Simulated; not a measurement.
Run report: FeCo3, geometry relaxation (part 1 of 2)

System: FeCo3 (Pm-3m, 8 atoms in the cell).
Method: DFT PBEsol, scalar-relativistic, plane waves, PAW, spin-polarised.

The structure derives from a Materials Project entry. It belongs to a series of runs on one base structure; here: 0 of 6 Co sites taken by Rh, cell and atoms relaxed. Figures and captions count atoms from 1; the log counts them from 0 in places.

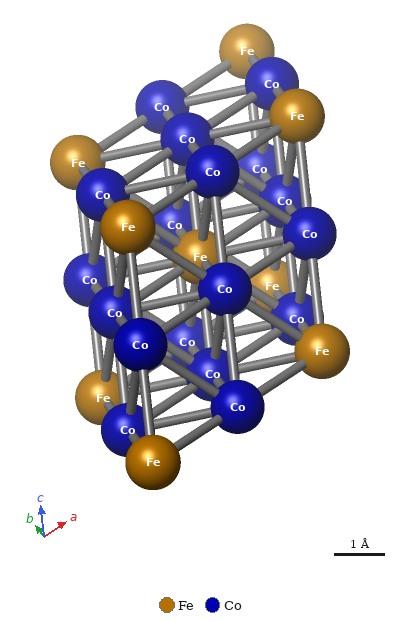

*The structure as given in the input (ball-and-stick view of the cell of the calculation, seen slightly off an axis).*

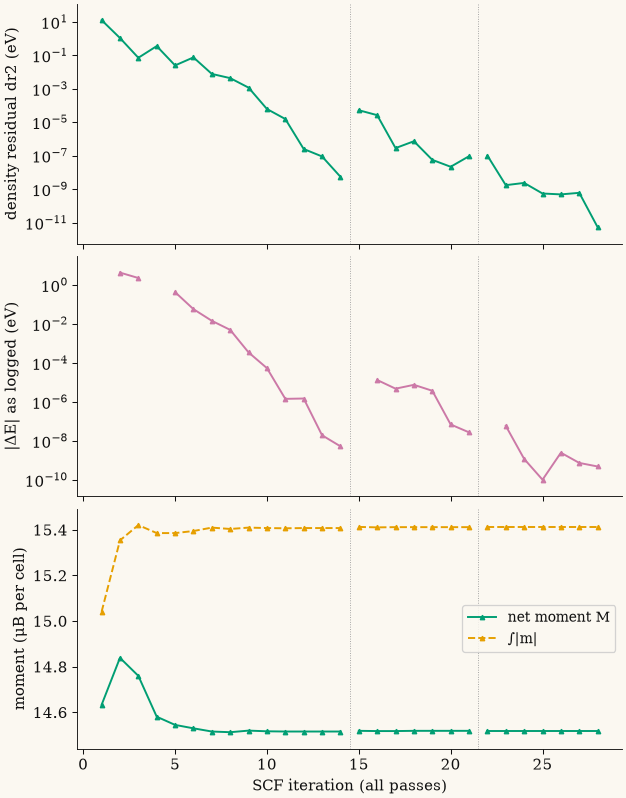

*Convergence of the self-consistent field: density residual dr2, size of the energy change and magnetic moment against the SCF iteration. The dotted lines part the SCF passes of the relaxation: geometry steps, rejected trials and re-solves on a re-selected basis.*

The passes take 14, 7 and 7 iterations. The net moment goes from 14.6 to 14.5 μB per cell.

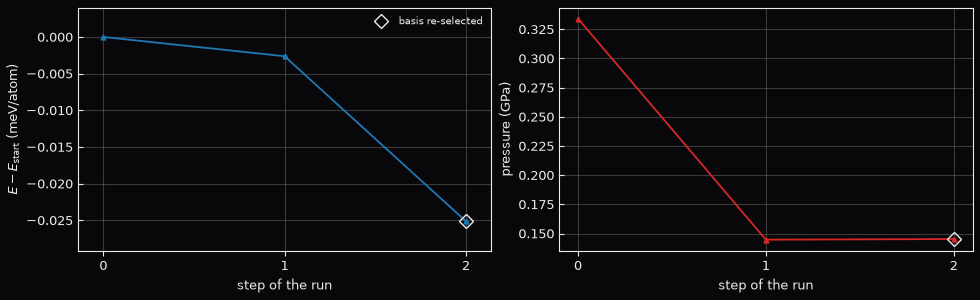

*Progress of the relaxation, step by step (the first geometry is step 0 here and step 1 in the log).*

The energy falls by next to nothing (0.0 meV per atom) in 1 geometry step. All forces vanish by symmetry, so only the cell relaxes. Pressure: 0.33 GPa at the start and 0.15 GPa at the end. The atoms keep their places relative to the cell (all moves are under 0.005 Å). Cell: a = b = c 4.932 → 4.934 Å (0.0 %). Volume +0.1 %. The space group stays Pm-3m (No. 221). A last SCF at the same geometry on a re-selected plane-wave basis shifts the energy by next to nothing (0.0 meV per atom).

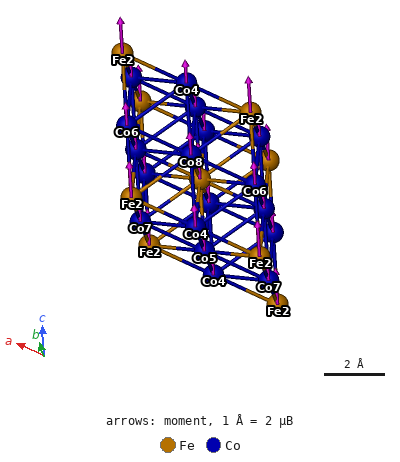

*Magnetic moments of the sites as pink arrows (ball-and-stick view of the cell of the calculation, seen at an oblique angle; atoms are numbered from 1 in the order of the input); small moments hardly show. The run is collinear, so the axis drawn is arbitrary.*

Site moments: Fe1, Fe2 (2.54 μB); all 6 Co atoms (1.64 μB). They are counted near the atoms and needn't add up to the moment of the cell.

The input that produced these results follows, with the program's output.

**The input**
```yaml
crystal:
  lattice:
    - [-3.4876517545, 3.4876517545, 0.0]
    - [0.0, 3.4876517545, -3.4876517545]
    - [-3.4876517545, 0.0, -3.4876517545]
  atoms:
    - { symbol: Fe, position: [0.5, 0.5, 0.5], spin: 2.77 }
    - { symbol: Fe, position: [0.0, 1.0, 1.0], spin: 2.77 }
    - { symbol: Co, position: [0.0, 0.5, 0.5], spin: 1.78 }
    - { symbol: Co, position: [0.5, 0.0, 0.0], spin: 1.78 }
    - { symbol: Co, position: [0.5, 0.5, 1.0], spin: 1.78 }
    - { symbol: Co, position: [0.0, 0.0, 0.5], spin: 1.78 }
    - { symbol: Co, position: [0.0, 0.5, 1.0], spin: 1.78 }
    - { symbol: Co, position: [0.5, 0.0, 0.5], spin: 1.78 }
basis:
  ecutwfc: 420
kpoints:
  mp_grid: { grid: [8, 8, 8] }
hamiltonian:
  xc: pbesol
scf:
  occupations: { method: gaussian, width: 0.1 }
output:
  forces: true
  stress: true
  eigenvalues: true
  populations: true
magnetization:
  spin_polarized: true
relax:
  adjacent_minimum: "off"
  f_tol: 0.015
  max_steps: 60
  cell: { stress_tol: 0.15 }
```

Command:
```bash
dft run input.yaml --threads 1 --pin off --max-ram 2560MiB --backend cpu --events-out ev --progress --plain --runs-dir out
```

**Log**
```
Engine: dft, x86_64-unknown-linux-gnu
Pseudopotentials: kind: paw
Pseudopotential: Fe, paw, valence charge 16, recommended cutoff 420 eV (normal), Fe.paw
Pseudopotential: Co, paw, valence charge 17, recommended cutoff 420 eV (normal), Co.paw
Functional definition: PBEsol
  exchange = pbesol_x
  correlation = pbesol_c
Crystal: 8 atoms, lattice volume = 84.846 Å³
Basis set: ecut = 420 eV, 1639 PW (Γ), exchange–correlation on 72×72×72 points (8 copies of the dense FFT grid, shifted against one another)
Bands: 91, of which v1, the nominal top of the filled ones, is band 67 counted from 1 (66 counted from 0)
Symmetry: 96 space group operations
Space group: Pm-3m (ITA 221), of the structure as read, at distance tolerance 4.4e-5 Å
Magnetic group: BNS 221.92 (UNI 1594), of the structure as read, at distance tolerance 4.4e-5 Å
k-points: 29 of 512
Non-local potential: Fe, projectors of the file, l = 0: 3, l = 1: 2, l = 2: 3, l = 3: 1
Non-local potential: Co, projectors of the file, l = 0: 3, l = 1: 2, l = 2: 3, l = 3: 1
PAW form: soft (Blöchl's): semilocal exchange-correlation on the pseudo side does not see the compensation charge
PAW frozen core: Fe, regenerated for the run's functional, and the local potential with it (the file was generated under x = pbe(κ = 0.804, μ = 0.2195149727645171), c = pbe(β = 0.06672455060314922))
PAW frozen core: Co, regenerated for the run's functional, and the local potential with it (the file was generated under x = pbe(κ = 0.804, μ = 0.2195149727645171), c = pbe(β = 0.06672455060314922))
PAW one-centre angular grid: Fe, 590 points (default); XC on 64 Gauss nodes
PAW one-centre angular grid: Co, 590 points (default); XC on 64 Gauss nodes
Initial density: superposition of atomic densities (chi_scale 0.1, normalization cell)
Starting moments: Σ|m| = 16.22 μB on 8 of 8 sites
Initial wavefunctions: pseudopotential atomic-orbital guess
Functional: x = pbesol(κ = 0.804, μ = 0.12345679012345678), c = pbesol(β = 0.046)
SCF iter   1: F=—  HF=-39454.421829 eV  |F-HF|=—  |Δ(HF+E_count)|=         —  Δρ=9.95e-2 (↑6.40e-2 ↓9.95e-2)  dr2=1.28e1  dr2_m=4.41e-1  M=14.632 μB ∫|m|=15.040 μB  β_m=0.30  ethr=3.10e-3  ⟨swp⟩=4.7  Hψ=16297  notcnv=0  defer=190
Mixer restart at iter 1: flushing history
preconditioner: auto → Kerker (q_TF=auto, 2.944 Å⁻¹)  [metal: Δε(μ)=0.004 eV  Ē_g=8.722 eV  σ=0.100 eV  W_gap=0.02  n_scr=26 (ndim 8)  ℏωp=33.7 eV  f_vac=0.000  D(μ)=8.27/eV (n_scr^D=112)]
spin=Collinear: Kerker preconditioning applied to the charge; magnetization (m = ρ↑ − ρ↓) channel mixes plain (no charge-response kernel on spin).
SCF iter   2: F=—  HF=-39450.067301 eV  |F-HF|=—  |Δ(HF+E_count)|=    4.35e0  Δρ=4.17e-2 (↑1.31e-2 ↓4.17e-2)  dr2=1.09e0  dr2_m=4.04e-1  M=14.838 μB ∫|m|=15.353 μB  β_m=0.36  ethr=3.10e-3  ⟨swp⟩=2.3  Hψ=8704  notcnv=0  defer=627
SCF iter   3: F=—  HF=-39452.372108 eV  |F-HF|=—  |Δ(HF+E_count)|=    2.30e0  Δρ=1.92e-2 (↑1.92e-2 ↓1.41e-2)  dr2=7.18e-2  dr2_m=1.69e-1  M=14.759 μB ∫|m|=15.420 μB  β_m=0.59  ethr=8.13e-4  ⟨swp⟩=2.0  Hψ=6261  notcnv=0  defer=624
SCF iter   4: F=—  HF=-39454.986184 eV  |F-HF|=—  |Δ(HF+E_count)|=         —  Δρ=1.60e-2 (↑1.60e-2 ↓1.28e-2)  dr2=3.58e-1  dr2_m=2.20e-2  M=14.580 μB ∫|m|=15.385 μB  β_m=0.59  ethr=5.36e-5  ⟨swp⟩=2.1  Hψ=9996  notcnv=0  defer=627
Mixer restart at iter 4: flushing history
SCF iter   5: F=—  HF=-39455.419094 eV  |F-HF|=—  |Δ(HF+E_count)|=   4.33e-1  Δρ=5.19e-3 (↑5.19e-3 ↓3.23e-3)  dr2=2.51e-2  dr2_m=3.59e-3  M=14.544 μB ∫|m|=15.385 μB  β_m=0.61  ethr=5.36e-5  ⟨swp⟩=2.0  Hψ=10347  notcnv=0  defer=629
SCF iter   6: F=—  HF=-39455.477036 eV  |F-HF|=—  |Δ(HF+E_count)|=   5.79e-2  Δρ=5.66e-3 (↑5.66e-3 ↓5.56e-3)  dr2=7.57e-2  dr2_m=1.42e-3  M=14.529 μB ∫|m|=15.394 μB  β_m=0.71  ethr=1.87e-5  ⟨swp⟩=2.0  Hψ=9842  notcnv=0  defer=639
SCF iter   7: F=—  HF=-39455.491632 eV  |F-HF|=—  |Δ(HF+E_count)|=   1.46e-2  Δρ=2.76e-3 (↑1.66e-3 ↓2.76e-3)  dr2=7.79e-3  dr2_m=4.11e-4  M=14.515 μB ∫|m|=15.409 μB  β_m=0.72  ethr=1.87e-5  ⟨swp⟩=2.0  Hψ=9917  notcnv=0  defer=630
SCF iter   8: F=—  HF=-39455.496627 eV  |F-HF|=—  |Δ(HF+E_count)|=   4.99e-3  Δρ=1.96e-3 (↑1.75e-3 ↓1.96e-3)  dr2=4.36e-3  dr2_m=3.58e-4  M=14.512 μB ∫|m|=15.403 μB  β_m=0.84  ethr=5.81e-6  ⟨swp⟩=2.1  Hψ=7770  notcnv=0  defer=638
SCF iter   9: F=—  HF=-39455.496974 eV  |F-HF|=—  |Δ(HF+E_count)|=   3.48e-4  Δρ=8.38e-4 (↑8.38e-4 ↓5.35e-4)  dr2=1.18e-3  dr2_m=3.95e-5  M=14.519 μB ∫|m|=15.409 μB  β_m=0.85  ethr=3.25e-6  ⟨swp⟩=2.0  Hψ=9591  notcnv=0  defer=637
SCF iter  10: F=—  HF=-39455.497029 eV  |F-HF|=—  |Δ(HF+E_count)|=   5.44e-5  Δρ=1.86e-4 (↑1.86e-4 ↓1.49e-4)  dr2=6.24e-5  dr2_m=2.16e-6  M=14.516 μB ∫|m|=15.407 μB  β_m=0.87  ethr=8.79e-7  ⟨swp⟩=2.1  Hψ=7044  notcnv=0  defer=639
SCF iter  11: F=—  HF=-39455.497027 eV  |F-HF|=—  |Δ(HF+E_count)|=   1.44e-6  Δρ=1.16e-4 (↑4.71e-5 ↓1.16e-4)  dr2=1.57e-5  dr2_m=1.18e-6  M=14.515 μB ∫|m|=15.406 μB  β_m=0.94  ethr=4.66e-8  ⟨swp⟩=2.0  Hψ=7052  notcnv=0  defer=639
SCF iter  12: F=—  HF=-39455.497029 eV  |F-HF|=—  |Δ(HF+E_count)|=   1.50e-6  Δρ=1.39e-5 (↑1.16e-5 ↓1.39e-5)  dr2=2.54e-7  dr2_m=4.19e-8  M=14.515 μB ∫|m|=15.407 μB  β_m=0.97  ethr=1.17e-8  ⟨swp⟩=2.1  Hψ=6916  notcnv=0  defer=639
SCF iter  13: F=—  HF=-39455.497029 eV  |F-HF|=—  |Δ(HF+E_count)|=   1.95e-8  Δρ=6.89e-6 (↑5.31e-6 ↓6.89e-6)  dr2=9.09e-8  dr2_m=8.39e-10  M=14.515 μB ∫|m|=15.407 μB  β_m=0.98  ethr=1.89e-10  ⟨swp⟩=2.0  Hψ=8820  notcnv=0  defer=639
SCF iter  14: F=-39455.497029 eV  HF=-39455.497029 eV  |F-HF|=4.93e-9  |Δ(HF+E_count)|=   5.28e-9  Δρ=2.17e-6 (↑5.98e-7 ↓2.17e-6)  dr2=5.54e-9  dr2_m=5.46e-10  M=14.515 μB ∫|m|=15.407 μB  ethr=6.79e-11  ⟨swp⟩=7.0  Hψ=22542  notcnv=0
SCF 1 converged in 14 iterations: F = -39455.497029 eV  dr2 = 5.54e-9
  greatest PAW one-centre occupation: 1.002 electrons in one spin orbital (limit 2), on the Fe atom at site 1 (counted from 0), in its partial waves of l = 1
relax step   1: F+E_penalty+E_count = -39455.49702881 eV  Δ(F+E_penalty+E_count) = +0.000e0 eV  max|allowed force component| = 9.582e-28 eV/Å  Δτ_max = 0.0000 Å  P = +0.334 GPa  Ω = 84.846 Å³  (14 SCF iters, dr2 threshold 1.00e-7 eV, accepted)
Crystal: 8 atoms, lattice volume = 84.911 Å³
Initial density: handed on by an earlier stage of this run
Starting moments: Σ|m| = 16.22 μB on 8 of 8 sites; this step starts from the density that it was given
Initial wavefunctions: those handed on with the density
iter 1 solved again at ethr=3.22e-8 eV; its pass at ethr=3.10e-3 eV (dr2=4.32e-5 eV) is discarded
SCF iter   1: F=—  HF=-39455.497057 eV  |F-HF|=—  |Δ(HF+E_count)|=         —  Δρ=2.10e-4 (↑2.10e-4 ↓1.26e-4)  dr2=5.27e-5  dr2_m=4.44e-6  M=14.518 μB ∫|m|=15.412 μB  β_m=0.65  ethr=3.22e-8  ⟨swp⟩=2.0  Hψ=19069  notcnv=0
preconditioner: auto → Kerker (q_TF=auto, 1.962 Å⁻¹)  [metal: Δε(μ)=0.003 eV  Ē_g=8.970 eV  σ=0.100 eV  W_gap=0.01  n_scr=14 (ndim 8)  ℏωp=33.7 eV  f_vac=0.000  D(μ)=7.48/eV (n_scr^D=88)]
spin=Collinear: Kerker preconditioning applied to the charge; magnetization (m = ρ↑ − ρ↓) channel mixes plain (no charge-response kernel on spin).
SCF iter   2: F=—  HF=-39455.497043 eV  |F-HF|=—  |Δ(HF+E_count)|=   1.34e-5  Δρ=1.54e-4 (↑1.54e-4 ↓1.20e-4)  dr2=2.67e-5  dr2_m=2.58e-7  M=14.517 μB ∫|m|=15.410 μB  β_m=0.34  ethr=3.22e-8  ⟨swp⟩=2.0  Hψ=9183  notcnv=0
SCF iter   3: F=—  HF=-39455.497038 eV  |F-HF|=—  |Δ(HF+E_count)|=   4.80e-6  Δρ=2.75e-5 (↑2.70e-5 ↓2.75e-5)  dr2=2.87e-7  dr2_m=2.81e-7  M=14.517 μB ∫|m|=15.411 μB  β_m=0.56  ethr=2.00e-8  ⟨swp⟩=2.2  Hψ=7962  notcnv=0
SCF iter   4: F=—  HF=-39455.497046 eV  |F-HF|=—  |Δ(HF+E_count)|=   7.56e-6  Δρ=2.34e-5 (↑1.60e-5 ↓2.34e-5)  dr2=7.38e-7  dr2_m=2.10e-8  M=14.518 μB ∫|m|=15.411 μB  β_m=0.78  ethr=2.14e-10  ⟨swp⟩=2.0  Hψ=9216  notcnv=0
SCF iter   5: F=—  HF=-39455.497050 eV  |F-HF|=—  |Δ(HF+E_count)|=   3.75e-6  Δρ=5.38e-6 (↑4.87e-6 ↓5.38e-6)  dr2=5.69e-8  dr2_m=3.30e-9  M=14.518 μB ∫|m|=15.411 μB  β_m=0.77  ethr=2.14e-10  ⟨swp⟩=2.0  Hψ=9221  notcnv=0
SCF iter   6: F=—  HF=-39455.497050 eV  |F-HF|=—  |Δ(HF+E_count)|=   6.98e-8  Δρ=5.91e-6 (↑5.91e-6 ↓2.57e-6)  dr2=2.20e-8  dr2_m=6.05e-9  M=14.518 μB ∫|m|=15.411 μB  β_m=0.69  ethr=4.25e-11  ⟨swp⟩=2.0  Hψ=8820  notcnv=0
SCF iter   7: F=-39455.497050 eV  HF=-39455.497050 eV  |F-HF|=8.95e-8  |Δ(HF+E_count)|=   2.75e-8  Δρ=8.44e-6 (↑2.78e-6 ↓8.44e-6)  dr2=9.41e-8  dr2_m=7.28e-9  M=14.518 μB ∫|m|=15.411 μB  ethr=1.64e-11  ⟨swp⟩=1.7  Hψ=14175  notcnv=0
SCF 2 converged in 7 iterations: F = -39455.497050 eV  dr2 = 9.41e-8
relax step   2: F+E_penalty+E_count = -39455.49704977 eV  Δ(F+E_penalty+E_count) = -2.097e-5 eV  max|allowed force component| = 6.208e-28 eV/Å  Δτ_max = 0.0000 Å  P = +0.145 GPa  Ω = 84.911 Å³  energy of the carried Pulay correction = -7.693e-5 eV  (7 SCF iters, dr2 threshold 2.79e-7 eV, accepted)
Initial wavefunctions: pseudopotential atomic-orbital guess (no wavefunctions were taken with the density)
iter 1 solved again at ethr=5.73e-9 eV; its pass at ethr=3.10e-3 eV (dr2=7.67e-6 eV) is discarded
```

The PBEsol cell relaxation behind this (8 atoms in its input) took 95 s on one thread of AMD EPYC 7R43 (Zen 3), with a peak memory of 0.75 GiB. The host was shared with other jobs. The program was a development build.
